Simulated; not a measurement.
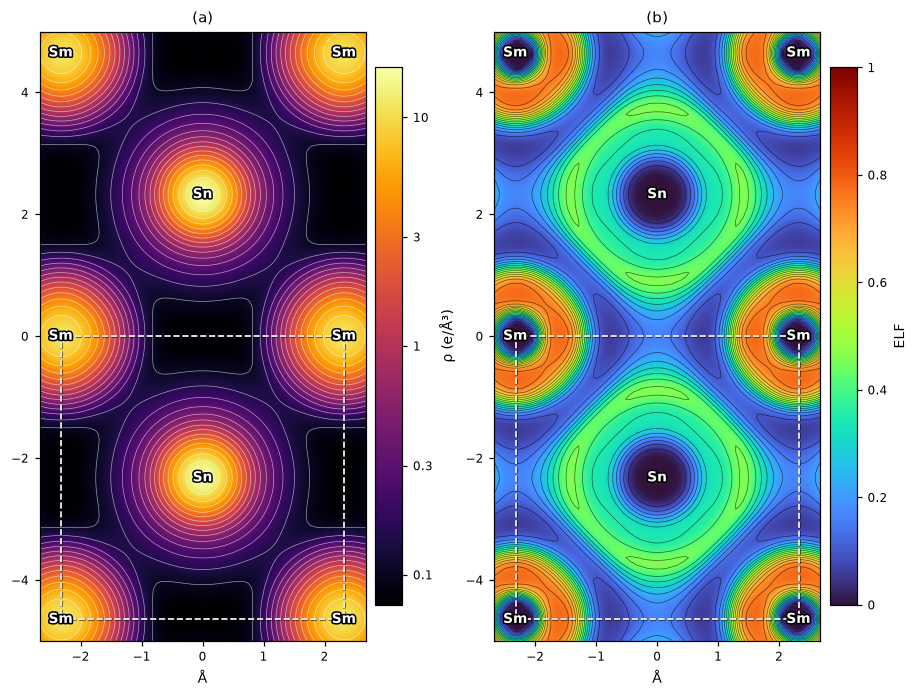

Figure 1: SmSn3. (a) valence pseudo-density; (b) ELF on the (010) plane of the conventional cell.

Space group Pm-3m; computed pressure about 4 GPa in this cell; the SCF solution may not be the lowest one; no Hubbard U on the f states and no spin–orbit coupling; the program warned that an open shell was started evenly filled; spin-polarised.

The calculation used an electronic-structure code, Kohn-Sham DFT of a periodic cell, PBE, built-in PAW.

The density is the valence pseudo-density of a PAW calculation; it isn't the true density close to the nuclei.

Q: What do the fields say about this system?

A: Atoms in the plane: Sm and Sn. Sm–Sn (3.28 Å): ρ at the midpoint is about 0.15 e/Å³; the ELF is about 0.20 at the midpoint (no shared electron pair shows on this line). Between the atoms the lowest density in this plane is 0.07 e/Å³. The features right at Sm lie inside the PAW spheres, where the map follows smoothed inner orbitals and isn't to be read closely.

The PBE single point behind this (4 atoms in its input) took 10 s on 2 threads of AMD EPYC 7B13 (Zen 3), with a peak memory of 0.48 GiB. The host was shared, so the time is rough. The program was a development build.
